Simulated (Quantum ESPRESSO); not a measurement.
# CsBr (Pm-3m): from the cell to the phonon bands, part 2 of 5

How does CsBr (Pm-3m) vibrate, and is this structure a minimum?

Quantum ESPRESSO 7.5; DFT PBE, scalar-relativistic, plane waves, PseudoDojo norm-conserving pseudopotentials.

So far. Step 2 (A first look): A gap of 4.5 eV opens on this mesh, so the crystal is taken as an insulator; the start stands at 1.0 GPa. Step 4 (Self-consistent run for the response): The cell stands at 0.001 GPa, close enough for phonons.

The database entry behind the starting cell differs from later determinations by our own check (0.1 to 0.3 % short, probably kX units), so it need not match the best structure at ambient conditions.

### 5. Phonons on a q mesh

Linear response treats each wavevector in the unit cell, with no supercell; the 4×4×4 mesh fixes the range of the force constants to be had.

The input, ph.in:

```
phonons
&INPUTPH
  prefix = 'x'
  outdir = './tmp'
  fildyn = 'x.dyn'
  tr2_ph = 1.0d-18
  epsil  = .true.
  ldisp  = .true.
  nq1    = 4
  nq2    = 4
  nq3    = 4
/
```

Run with:

```sh
> OMP_NUM_THREADS=1 mpirun -n 4 ph.x -nk 4 -in ph.in > ph.out
```

Numbers of over 12 decimals in the logs are rounded to 6 here.

The program printed:

```text
[banners, grids, parts of the stress and lines that vanish by symmetry left out]
[banner, memory and clock lines left out]
Program PHONON v.7.5

[...]
Exchange-correlation= PBE
                           (   1   4   3   4   0   0   0)
[...]
(  10 q-points):
[...]
kinetic-energy cut-off    =      55.0000  Ry
     charge density cut-off    =     220.0000  Ry
     convergence threshold     =      1.0E-18
[...]
Exchange-correlation= PBE
                           (   1   4   3   4   0   0   0)
[...]
q = (   0.0000000   0.0000000   0.0000000 )
     49 Sym.Ops. (with q -> -q+G )
     G cutoff =  383.0053  (  31439 G-vectors)     FFT grid: ( 40, 40, 40)
     number of k points=    35
[...]
Mode symmetry, O_h (m-3m)  point group:
[...]
Dielectric constant
[...]
End of electric fields calculation
          Dielectric constant in cartesian axis
          (       2.936626151       0.000000000       0.000000000 )
          (      -0.000000000       2.936626151       0.000000000 )
          (       0.000000000       0.000000000       2.936626151 )
          Effective charges (d Force / dE) in cartesian axis without acoustic sum rule applied (asr)
           atom    1  Cs    Mean Z*:        1.31773
      Ex  (        1.31773        0.00000       -0.00000 )
      Ey  (        0.00000        1.31773        0.00000 )
      Ez  (        0.00000        0.00000        1.31773 )
           atom    2  Br    Mean Z*:       -1.31920
      Ex  (       -1.31920        0.00000        0.00000 )
      Ey  (        0.00000       -1.31920        0.00000 )
      Ez  (        0.00000        0.00000       -1.31920 )
          Effective charges Sum: Mean:       -0.00147
[...]
Effective charges (d Force / dE) in cartesian axis with asr applied:
           atom    1  Cs    Mean Z*:        1.31846
[...]
atom    2  Br    Mean Z*:       -1.31846
[...]
Representation #   1 modes #   1   2   3
[...]
End of self-consistent calculation
     Convergence has been achieved
     Representation #   2 modes #   4   5   6
[...]
End of self-consistent calculation
     Convergence has been achieved
[...]
Dielectric constant in cartesian axis
          (       2.936626151       0.000000000       0.000000000 )
          (      -0.000000000       2.936626151       0.000000000 )
          (       0.000000000       0.000000000       2.936626151 )
          Effective charges (d Force / dE) in cartesian axis without acoustic sum rule applied (asr)
           atom    1  Cs    Mean Z*:        1.31773
      Ex  (        1.31773        0.00000       -0.00000 )
      Ey  (        0.00000        1.31773        0.00000 )
      Ez  (        0.00000        0.00000        1.31773 )
           atom    2  Br    Mean Z*:       -1.31920
      Ex  (       -1.31920        0.00000        0.00000 )
      Ey  (        0.00000       -1.31920        0.00000 )
      Ez  (        0.00000        0.00000       -1.31920 )
          Effective charges Sum: Mean:       -0.00147
[...]
Effective charges (d Force / dE) in cartesian axis with asr applied:
           atom    1  Cs    Mean Z*:        1.31846
[...]
atom    2  Br    Mean Z*:       -1.31846
[...]
Effective charges (d P / du) in cartesian axis
[...]
q = (    0.000000000   0.000000000   0.000000000 )
[...]
freq (    1) =      -0.084657 [THz] =      -2.823845 [cm-1]
     freq (    2) =      -0.084657 [THz] =      -2.823845 [cm-1]
     freq (    3) =      -0.084657 [THz] =      -2.823845 [cm-1]
     freq (    4) =       1.651284 [THz] =      55.080893 [cm-1]
     freq (    5) =       1.651284 [THz] =      55.080893 [cm-1]
     freq (    6) =       1.651284 [THz] =      55.080893 [cm-1]
[...]
Mode symmetry, O_h (m-3m)  point group:
     freq (   1-   3) =         -2.8  [cm-1]   --> T_1u G_15  G_4- I
     freq (   4-   6) =         55.1  [cm-1]   --> T_1u G_15  G_4- I
[...]
Mode symmetry, C_4v (4mm)  point group:
[...]
Representation #   1 mode #   1
[...]
End of self-consistent calculation
     Convergence has been achieved
     Representation #   2 mode #   2
[...]
End of self-consistent calculation
     Convergence has been achieved
     Representation #   3 modes #   3   4
[...]
Convergence has been achieved
     Representation #   4 modes #   5   6
[...]
Convergence has been achieved
[...]
q = (    0.000000000   0.000000000   0.250000000 )
[...]
freq (    1) =       0.566342 [THz] =      18.891151 [cm-1]
     freq (    2) =       0.566342 [THz] =      18.891151 [cm-1]
     freq (    3) =       1.345159 [THz] =      44.869689 [cm-1]
     freq (    4) =       1.541985 [THz] =      51.435091 [cm-1]
     freq (    5) =       1.541985 [THz] =      51.435091 [cm-1]
     freq (    6) =       2.862059 [THz] =      95.468008 [cm-1]
[...]
Mode symmetry, C_4v (4mm)  point group:
     freq (   1-   2) =         18.9  [cm-1]   --> E    G_5 D_5
     freq (   3-   3) =         44.9  [cm-1]   --> A_1  G_1 D_1
     freq (   4-   5) =         51.4  [cm-1]   --> E    G_5 D_5
     freq (   6-   6) =         95.5  [cm-1]   --> A_1  G_1 D_1
[...]
Mode symmetry, D_4h(4/mmm) point group:
[...]
Representation #   1 mode #   1
[...]
Convergence has been achieved
     Representation #   2 modes #   2   3
[...]
Convergence has been achieved
     Representation #   3 mode #   4
[...]
Convergence has been achieved
     Representation #   4 modes #   5   6
[...]
Convergence has been achieved
[...]
q = (    0.000000000   0.000000000  -0.500000000 )
[...]
freq (    1) =       0.900777 [THz] =      30.046693 [cm-1]
     freq (    2) =       0.900777 [THz] =      30.046693 [cm-1]
[...]
Mode symmetry, D_4h(4/mmm) point group:
     freq (   1-   2) =         30.0  [cm-1]   --> E_u  X_5' M_5'
     freq (   3-   4) =         45.5  [cm-1]   --> E_g  X_5  M_5
     freq (   5-   5) =         70.9  [cm-1]   --> A_2u X_4' M_4'
     freq (   6-   6) =         85.0  [cm-1]   --> A_1g X_1  M_1
[...]
Mode symmetry, C_2v (mm2)  point group:
[...]
Convergence has been achieved
[...]
Convergence has been achieved
[...]
Convergence has been achieved
[...]
Convergence has been achieved
[...]
q = (    0.000000000   0.250000000   0.250000000 )
[...]
Mode symmetry, C_2v (mm2)  point group:
     freq (   1-   1) =         22.8  [cm-1]   --> B_1  D_3  S_3
     freq (   2-   2) =         37.0  [cm-1]   --> B_2  D_4  S_4
     freq (   3-   3) =         47.9  [cm-1]   --> B_1  D_3  S_3
     freq (   4-   4) =         49.7  [cm-1]   --> A_1  D_1  S_1
     freq (   5-   5) =         62.6  [cm-1]   --> B_2  D_4  S_4
     freq (   6-   6) =         82.0  [cm-1]   --> A_1  D_1  S_1
[...]
Mode symmetry, C_2v (mm2)  point group:
[...]
q = (    0.000000000   0.250000000  -0.500000000 )
[...]
Mode symmetry, C_2v (mm2)  point group:
     freq (   1-   1) =         28.1  [cm-1]   --> B_1  D_3  S_3
     freq (   2-   2) =         42.7  [cm-1]   --> A_2  D_2  S_2
     freq (   3-   3) =         43.3  [cm-1]   --> A_1  D_1  S_1
     freq (   4-   4) =         56.8  [cm-1]   --> B_2  D_4  S_4
     freq (   5-   5) =         63.3  [cm-1]   --> B_2  D_4  S_4
     freq (   6-   6) =         76.7  [cm-1]   --> A_1  D_1  S_1
[...]
Mode symmetry, D_4h(4/mmm) point group:
[...]
q = (    0.000000000  -0.500000000  -0.500000000 )
[...]
Mode symmetry, D_4h(4/mmm) point group:
     freq (   1-   1) =         26.0  [cm-1]   --> A_2u X_4' M_4'
     freq (   2-   2) =         39.6  [cm-1]   --> B_1u X_2' M_2'
     freq (   3-   4) =         49.9  [cm-1]   --> E_u  X_5' M_5'
     freq (   5-   6) =         69.4  [cm-1]   --> E_u  X_5' M_5'
[...]
Mode symmetry, C_3v (3m)   point group:
[...]
q = (    0.250000000   0.250000000   0.250000000 )
[...]
Mode symmetry, C_3v (3m)   point group:
     freq (   1-   2) =         39.3  [cm-1]   --> E    L_3
     freq (   3-   3) =         49.0  [cm-1]   --> A_1  L_1
     freq (   4-   5) =         60.7  [cm-1]   --> E    L_3
     freq (   6-   6) =         72.7  [cm-1]   --> A_1  L_1
[...]
Mode symmetry, C_2v (mm2)  point group:
[...]
Convergence has been achieved
[...]
Convergence has been achieved
[...]
q = (    0.250000000   0.250000000  -0.500000000 )
[...]
Mode symmetry, C_2v (mm2)  point group:
     freq (   1-   1) =         41.9  [cm-1]   --> B_1  D_3  S_3
     freq (   2-   2) =         42.5  [cm-1]   --> A_1  D_1  S_1
     freq (   3-   3) =         54.4  [cm-1]   --> B_2  D_4  S_4
     freq (   4-   4) =         58.4  [cm-1]   --> A_2  D_2  S_2
     freq (   5-   5) =         59.6  [cm-1]   --> B_2  D_4  S_4
     freq (   6-   6) =         72.3  [cm-1]   --> A_1  D_1  S_1
[...]
Mode symmetry, C_4v (4mm)  point group:
[...]
Representation #   1 mode #   1
[...]
Convergence has been achieved
     Representation #   2 mode #   2
[...]
Convergence has been achieved
     Representation #   3 modes #   3   4
[...]
Convergence has been achieved
     Representation #   4 modes #   5   6
[...]
Convergence has been achieved
[...]
q = (    0.250000000  -0.500000000  -0.500000000 )
[...]
freq (    5) =       2.060366 [THz] =      68.726398 [cm-1]
     freq (    6) =       2.060366 [THz] =      68.726398 [cm-1]
[...]
Mode symmetry, C_4v (4mm)  point group:
     freq (   1-   1) =         41.1  [cm-1]   --> A_1  G_1 D_1
     freq (   2-   3) =         50.6  [cm-1]   --> E    G_5 D_5
     freq (   4-   4) =         57.4  [cm-1]   --> B_2  G_4 D_2'
     freq (   5-   6) =         68.7  [cm-1]   --> E    G_5 D_5
[...]
Mode symmetry, O_h (m-3m)  point group:
[...]
Representation #   1 modes #   1   2   3
[...]
End of self-consistent calculation
     Convergence has been achieved
     Representation #   2 modes #   4   5   6
[...]
End of self-consistent calculation
     Convergence has been achieved
[...]
q = (   -0.500000000  -0.500000000  -0.500000000 )
[...]
freq (    1) =       1.531857 [THz] =      51.097259 [cm-1]
     freq (    2) =       1.531857 [THz] =      51.097259 [cm-1]
     freq (    3) =       1.531857 [THz] =      51.097259 [cm-1]
     freq (    4) =       2.041702 [THz] =      68.103837 [cm-1]
     freq (    5) =       2.041702 [THz] =      68.103837 [cm-1]
     freq (    6) =       2.041702 [THz] =      68.103837 [cm-1]
[...]
Mode symmetry, O_h (m-3m)  point group:
     freq (   1-   3) =         51.1  [cm-1]   --> T_1u G_15  G_4-
     freq (   4-   6) =         68.1  [cm-1]   --> T_2g G_25' G_5+
```

Wall time 34 min (4 MPI ranks of Arm Neoverse V2, shared host); 2.3 h of CPU time.

Read from the output:

- miss of the charge sum rule: 0.001470 e
- largest acoustic frequency at the zone centre before the sum rule: -2.82 cm⁻¹
- highest optical zone-centre mode (no LO-TO term): 55.08 cm⁻¹
- lowest optical zone-centre mode: 55.08 cm⁻¹
- mean high-frequency dielectric constant: 2.937
- largest Born charge in size (third of the trace): 1.319 e
- lowest mode on the q mesh (acoustic ones at the zone centre apart): 18.89 cm⁻¹

Frequencies (cm⁻¹) at each irreducible wavevector; negative means imaginary. Frequencies by wavevector:

```tsv
q (fractions)	star	mode 1	mode 2	mode 3	mode 4	mode 5	mode 6
0 0 0	1	-2.82	-2.82	-2.82	55.08	55.08	55.08
0 0 0.25	6	18.89	18.89	44.87	51.44	51.44	95.47
0 0 -0.5	3	30.05	30.05	45.55	45.55	70.9	84.97
0 0.25 0.25	12	22.79	36.95	47.85	49.74	62.64	82.04
0 0.25 -0.5	12	28.1	42.73	43.34	56.79	63.32	76.72
0 -0.5 -0.5	3	26.01	39.63	49.92	49.92	69.41	69.41
0.25 0.25 0.25	8	39.31	39.31	49.03	60.69	60.69	72.69
0.25 0.25 -0.5	12	41.92	42.51	54.39	58.4	59.59	72.26
0.25 -0.5 -0.5	6	41.13	50.56	50.56	57.36	68.73	68.73
-0.5 -0.5 -0.5	1	51.1	51.1	51.1	68.1	68.1	68.1
```

Born charge (rows field, columns displacement), before the sum rule (e), principal values of the symmetric part by kind of site:

```tsv
atom	atoms with these values	low	middle	high	mean
Cs1	1	1.32	1.32	1.32	1.32
Br2	1	-1.32	-1.32	-1.32	-1.32
```

In full for Cs1:

```
1.32 0.00 0.00
0.00 1.32 0.00
0.00 0.00 1.32
```

High-frequency dielectric tensor:

```
2.94 0.00 0.00
0.00 2.94 0.00
0.00 0.00 2.94
```

The acoustic modes at Γ come out as far as 2.8 cm⁻¹ from zero, where they should vanish, a small numerical error; the Born charges miss their sum rule by 0.0015 e, which is good.

### 6. Force constants in real space

The dynamical matrices of the mesh are Fourier-transformed to force constants in real space, after the long-range dipole part is taken out.

The input, q2r.in:

```
&INPUT
  fildyn = 'x.dyn'
  zasr   = 'simple'
  flfrc  = 'x.fc'
/
```

Run with:

```sh
> q2r.x < q2r.in > q2r.out
```

The program printed:

```text
[banners, grids, parts of the stress and lines that vanish by symmetry left out]
[banner, memory and clock lines left out]
Program Q2R v.7.5

  reading grid info from file x.dyn0

  reading force constants from file x.dyn1
 macroscopic fields = T
   2.93663  -0.00000   0.00000
   0.00000   2.93663   0.00000
[...]
na=            1
[...]
na=            2
[...]
0.00000  -1.31920   0.00000
   0.00000   0.00000  -1.31920
  alpha Ewald:    1.740933
  nqs=            1
 q=   0.00000000  0.00000000  0.00000000
  reading force constants from file x.dyn2
  alpha Ewald:    1.740933
  nqs=            6
 q=   0.00000000  0.00000000  0.25000000
[...]
reading force constants from file x.dyn9
  alpha Ewald:    1.740933
  nqs=            6
[...]
q=  -0.50000000 -0.25000000  0.50000000
  reading force constants from file x.dyn10
  alpha Ewald:    1.740933
  nqs=            1
 q=  -0.50000000 -0.50000000 -0.50000000

      q-space grid ok, #points =   64

      fft-check success (sum of imaginary terms < 10^-12)
```

Elapsed: 0.51 s, on 1 thread.

### 7. Dispersion

From the force constants any wavevector is cheap; points of the mesh come back as solved, but for the sum rule and, in polar crystals, the LO-TO term at Γ; the rest is interpolation.

The input, matdyn.in:

```
&INPUT
  asr              = 'simple'
  flfrc            = 'x.fc'
  flfrq            = 'x.freq'
  flvec            = 'x.modes'
  q_in_band_form   = .true.
  q_in_cryst_coord = .true.
/
8
  0.0000000   0.0000000   0.0000000  12  ! GAMMA
  0.0000000   0.5000000   0.0000000  12  ! X
  0.5000000   0.5000000   0.0000000  12  ! M
  0.0000000   0.0000000   0.0000000  12  ! GAMMA
  0.5000000   0.5000000   0.5000000  12  ! R
  0.0000000   0.5000000   0.0000000   1  ! X
  0.5000000   0.5000000   0.5000000  12  ! R
  0.5000000   0.5000000   0.0000000   1  ! M
```

Run with:

```sh
> matdyn.x -in matdyn.in > matdyn.out
```

The program printed:

```text
[banner, memory and clock lines left out]
Program MATDYN v.7.5

 mass for atomic type   1 not given; uses mass from file x.fc
 mass for atomic type   2 not given; uses mass from file x.fc
```

Elapsed: 0.52 s, on 1 thread.

Numbers from this step:

| Item | Value |
| --- | --- |
| lowest frequency on the path | 0 cm⁻¹ |

Matdyn.x, sum rule simple. Phonon branches along the path, in cm⁻¹:

```tsv
point	branch 1	branch 2	branch 3	branch 4	branch 5	branch 6
Γ	0	0	0	55	55	100
X	30	30	46	46	71	85
M	26	40	50	50	69	69
Γ	0	0	0	55	55	100
R	51	51	51	68	68	68
X	30	30	46	46	71	85
jump to R	51	51	51	68	68	68
M	26	40	50	50	69	69
```

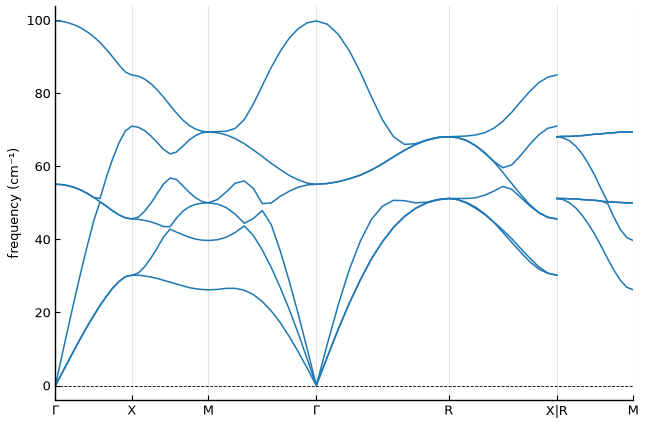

Phonon branches along the path.

All branches are real along the path.

### 8. Sums over the zone

Sums over the zone need many more wavevectors than were solved, so the interpolation is sampled on a dense mesh.

The input, matdyn.in:

```
&INPUT
  asr    = 'simple'
  flfrc  = 'x.fc'
  dos    = .true.
  fldos  = 'x.dos'
  nk1    = 10
  nk2    = 10
  nk3    = 10
  deltaE = 0.3
/
```

Run with:

```sh
> matdyn.x -in matdyn.in > matdyn.out
```

The program printed:

```text
[banner, memory and clock lines left out]
Program MATDYN v.7.5

 mass for atomic type   1 not given; uses mass from file x.fc
 mass for atomic type   2 not given; uses mass from file x.fc
```

Elapsed: 1.2 s, on 1 thread.

Numbers from this step:

```
share of modes beyond 3i cm⁻¹ on the dense interpolated mesh : 0
zero-point energy per atom                                   : 9.71 meV
heat capacity at 300 K                                       : 24.80 J/(mol atoms K)
vibrational entropy at 300 K                                 : 60.95 J/(mol atoms K)
```

The phonon density of states has structure finer than the step of the table below, so its rows give means over 5 cm⁻¹, whole bins alone (the curve runs from 0 to 99.6 cm⁻¹). Peaks (cm⁻¹: height): total 29.4: 0.111, 49.8: 0.197, 52.2: 0.229, 55.8: 0.228, 63.6: 0.134, 68.4: 0.126; Br 48.0: 0.0861, 55.8: 0.127, 63.6: 0.0892, 68.4: 0.112; Cs 29.4: 0.100, 49.8: 0.124, 51.6: 0.146, 55.8: 0.102, 63.0: 0.0462.

Tetrahedra. Table of phonon density of states by wavenumber; means over each step; values in 1/cm⁻¹/cell:

```tsv
wavenumber (cm⁻¹)	total	Br	Cs
5	5.6e-4	2.1e-4	3.5e-4
10	0.00286	0.00102	0.00184
15	0.00734	0.00247	0.00486
20	0.0183	0.00555	0.0127
25	0.0441	0.00944	0.0347
30	0.0957	0.0100	0.0856
35	0.0677	0.00777	0.0599
40	0.0769	0.0161	0.0608
45	0.124	0.0552	0.0687
50	0.176	0.0758	0.0999
55	0.180	0.0980	0.0822
60	0.0815	0.0524	0.0290
65	0.104	0.0734	0.0304
70	0.0873	0.0800	0.00724
75	0.0429	0.0401	0.00283
80	0.0335	0.0294	0.00414
85	0.0273	0.0221	0.00525
90	0.0163	0.0116	0.00475
95	0.00962	0.00632	0.00330
```

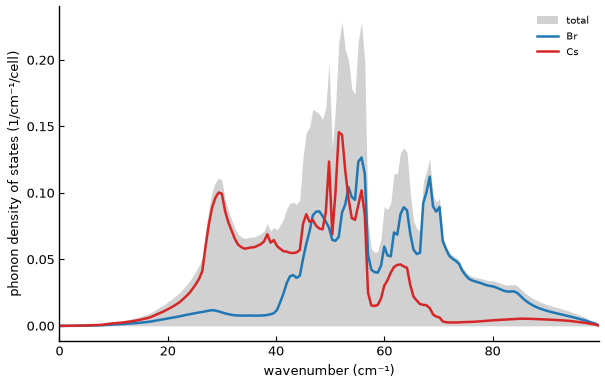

Phonon density of states, plotted against wavenumber.

Harmonic thermodynamic functions per atom, summed over the density of states scaled to three modes an atom; melting is ignored. Thermodynamic functions:

```tsv
T (K)	F_vib (meV/atom)	S (J/mol-atom/K)	C_V (J/mol-atom/K)
0	9.71	0	0
50	5.84	18.57	20.53
100	-8.18	34.11	23.7
200	-53.2	50.93	24.62
300	-111.5	60.95	24.8
400	-178.6	68.1	24.86
500	-252.1	73.65	24.89
600	-330.9	78.19	24.91
700	-414	82.03	24.92
800	-500.8	85.36	24.92
900	-590.8	88.3	24.93
1000	-683.7	90.92	24.93
```

At 300 K the heat capacity has reached 99 % of the Dulong-Petit value.

### 9. Zone-centre analysis

A rigid shift of the crystal must cost nothing, but grids and finite bases break this; the acoustic sum rule is imposed before the matrix is diagonalised again. With Born charges the intensities follow, and the static dielectric tensor.

The input, dynmat.in:

```
&INPUT
  fildyn = 'x.dyn1'
  asr    = 'simple'
  fileig = 'dynmat.eig'
  lperm  = .true.
/
```

Run with:

```sh
> dynmat.x -in dynmat.in > dynmat.out
```

The program printed:

```text
[banner, memory and clock lines left out]
Program DYNMAT v.7.5

     Reading Dynamical Matrix from file x.dyn1
     ...Force constants read
     ...epsilon and Z* read
     A direction for q was not specified:TO-LO splitting will be absent

     Polarizability (A^3 units)
     multiply by 0.607702 for Clausius-Mossotti correction
        13.012242   -0.000000    0.000000
         0.000000   13.012242    0.000000
         0.000000    0.000000   13.012242

     IR activities are in (D/A)^2/amu units

# mode   [cm-1]    [THz]      IR
    1     -0.00   -0.0000    0.0000
    2     -0.00   -0.0000    0.0000
    3     -0.00   -0.0000    0.0000
    4     55.14    1.6530    0.8037
    5     55.14    1.6530    0.8037
    6     55.14    1.6530    0.8037

Electronic dielectric permittivity tensor (relative, adimensional)
         2.936626   -0.000000    0.000000
         0.000000    2.936626    0.000000
         0.000000    0.000000    2.936626

 ... with zone-center polar mode contributions
         9.614230    0.000000    0.000000
         0.000000    9.614230    0.000000
         0.000000    0.000000    9.614230
```

Elapsed: 0.45 s, on 1 thread.

Read from the output:

* highest optical zone-centre mode (no LO-TO term): 55.14 cm⁻¹
* lowest optical zone-centre mode: 55.14 cm⁻¹
* mean static dielectric constant: 9.614

Unit eigenvectors of the mass-weighted matrix after the sum rule; no LO-TO term. The modes at Γ (shares of kinetic energy by element, %):

```tsv
mode	frequency (cm⁻¹)	symmetry	Cs %	Br %
1	0.0	acoustic	62	38
2	0.0	acoustic	62	38
3	0.0	acoustic	62	38
4	55.1	T1u	38	62
5	55.1	T1u	38	62
6	55.1	T1u	38	62
```

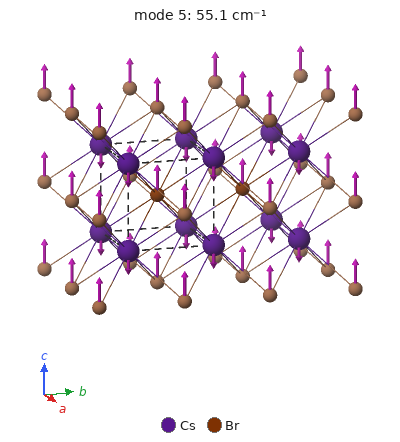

Displacement patterns of mode 5 at Γ; arrows are exaggerated. 1×2×1 cells are drawn. Some periodic images of atoms are drawn too.

Degenerate modes summed, no LO-TO term. Infrared lines, with heights relative to the strongest:

```tsv
position (cm⁻¹)	lines merged	label	IR intensity, relative
55	3	T1u	100
```

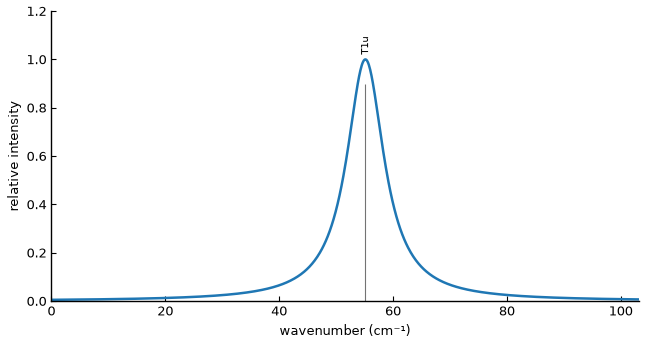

The infrared spectrum, broadened with Lorentzians of width 8 cm⁻¹; bars mark the lines.

Static dielectric tensor (ions relaxed, fixed cell):

```
9.61 0.00 0.00
0.00 9.61 0.00
0.00 0.00 9.61
```

The rule moves no optical mode by more than 0.1 cm⁻¹.

(Continued in part 3 of 5.)

[Host names and launcher messages were left out of these logs when they were recorded.]

[Logs are printed without paths, hosts, clocks, repeated set-up lines and the standing remarks that a program may print on its own settings, such as how far it seeks lower states.]

[Hosts, paths, dates, database ids (printed as entryN), source tags and the programs' standing remarks are cut or masked in the printed files.]
